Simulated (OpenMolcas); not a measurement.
# Multiconfigurational calculation, with input and output: Cu²⁺

System: Cu²⁺, among 5 point charges of −1 e at 2.01 Å, square pyramid (C4v), axial distortion 1.16, whose field is part of the energies.
Method: state-averaged SS-CASPT2, IPEA shift 0.25, imaginary shift 0.1 hartree, closed shells 3s 3p correlated, active space 9 electrons in the shell 3d, basis ANO-RCC-VDZP, DKH2 scalar Hamiltonian, spin-orbit coupling by RASSI with atomic mean-field integrals (OpenMolcas).

### Summary

- outcome: converged
- energy of the lowest spin-free term: −1655.31320 hartree
- energy of the lowest spin-orbit level: −1655.31477 hartree
- CASPT2 correlation energy: −0.5274 hartree
- largest spread among components of a term: 0.0 cm⁻¹
- lowest reference weight: 0.932
- hardware: 1 thread of Arm Neoverse V2, 24 GiB of memory available, shared host
- wall time: 0.51 s

### Remarks

To bear in mind: point charges lack covalency, field too small at true ligand charges.

### The input
```
&GATEWAY
Coord
1

Cu 0.0 0.0 0.0
Basis=ANO-RCC-VDZP
Group=NoSym
NoMove
AngMom=0.0 0.0 0.0
AMFI
XField
5 Angstrom 0
2.010000 0.000000 0.000000 -1.000000
0.000000 2.010000 0.000000 -1.000000
-2.010000 0.000000 0.000000 -1.000000
0.000000 -2.010000 0.000000 -1.000000
0.000000 0.000000 2.331600 -1.000000
&SEWARD
&RASSCF
FileOrb=start.orb
Symmetry=1
Spin=2
nActEl=9 0 0
Inactive=9
Ras2=5
CIRoot=5 5 1
SDav=5
CIMx=300
Iter=120 100
PrWF=0.3
OrbListing=Nothing
MaxOrb=0
>>> COPY $Project.JobIph JOB001
&RASSI
NrOfJobIphs=1 5
1 2 3 4 5
IphNames
JOB001
EJob
SpinOrbit
DIPRint=1.0
SOCoupling=1000.0
Subsets=2
Property=9
'ANGMOM' 1 'ANGMOM' 2 'ANGMOM' 3 'MLTPL  1' 1 'MLTPL  1' 2 'MLTPL  1' 3
'AMFI' 1 'AMFI' 2 'AMFI' 3
SOProperty=3
'ANGMOM' 1 'ANGMOM' 2 'ANGMOM' 3
>>> COPY JOB001 $Project.JobIph
&CASPT2
Multistate=5 1 2 3 4 5
NoMult
Frozen=5
IPEA=0.25
Imaginary=0.1
MaxIter=60
WThr=0.0 0.3 0.05
PrWF=0.5
NoMix
```

The file start.orb holds starting orbitals from an earlier step. A driver script formed the levels outside the program, from RASSI's spin-orbit matrix and the CASPT2 energies (for multi-state variants, the effective Hamiltonian), averaged over the components of each term or state. The log and the time are those of the CASPT2 step.

Launched with:
```bash
OMP_NUM_THREADS=1 MOLCAS_MEM=1689 MOLCAS_PROJECT=a pymolcas a.inp > a.log  # once for each step of the input, in one work folder
```

### Output (extracts)
```
--- CASPT2 ---
Orbital specifications:
      -----------------------

      Symmetry species                           1
                                                 a
      Frozen orbitals                            5
      Inactive orbitals                          4
      Active orbitals                            5
      Secondary orbitals                        20
      Deleted orbitals                           0
      Number of basis functions                 34
Type of calculation                        SS-CASPT2
      Fock operator                              state-specific
      IPEA shift                                 0.25
      Real shift                                 0.00
      Imaginary shift                            0.10
      The input orbitals will be transformed to quasi-canonical
Reference energy:       -1654.7858403948
      E2 (Non-variational):      -0.5272389115
      Shift correction:          -0.0001231054
      E2 (Variational):          -0.5273620169
      Total energy:           -1655.3132024116
      Residual norm:              0.0000008013
      Reference weight:           0.93154
      Contributions to the CASPT2 correlation energy
      Active & Virtual Only:         -0.3029117722
      One Inactive Excited:          -0.1749200700
      Two Inactive Excited:          -0.0494070692
Reference energy:       -1654.7780513441
      E2 (Non-variational):      -0.5258673952
      Shift correction:          -0.0001223924
      E2 (Variational):          -0.5259897877
      Total energy:           -1655.3040411318
      Residual norm:              0.0000000668
      Reference weight:           0.93182
      Contributions to the CASPT2 correlation energy
      Active & Virtual Only:         -0.3019165038
      One Inactive Excited:          -0.1745710552
      Two Inactive Excited:          -0.0493798362
::    CASPT2 Root  1     Total energy:  -1655.31320241
::    CASPT2 Root  2     Total energy:  -1655.30404113
::    CASPT2 Root  3     Total energy:  -1655.29105459
::    CASPT2 Root  4     Total energy:  -1655.29105459
::    CASPT2 Root  5     Total energy:  -1655.28911030
```

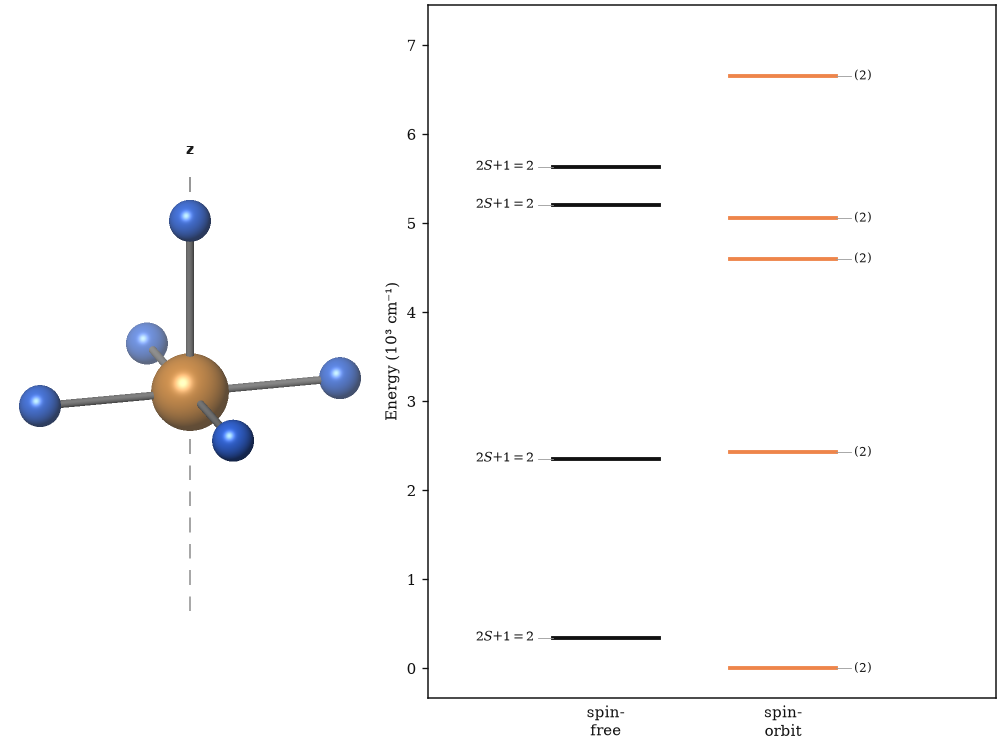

Figure 1. Cu²⁺ (3d⁹) among 5 point charges of −1 e at 2.01 Å, arranged as: square pyramid (C4v), axial distortion 1.16, with its levels. Labels give the representation in O, Td, D4 or D3 as the site allows (double group for half-integer spin) where it could be assigned and, in brackets, the degeneracy; spin-free states, where drawn, share the zero of the spin-orbit levels. The ground level is a Kramers doublet, 100 % from states of spin multiplicity 2. Its principal g values are 1.85, 1.85 and 4.41, easy-axis. The next level lies at 2,430 cm⁻¹.
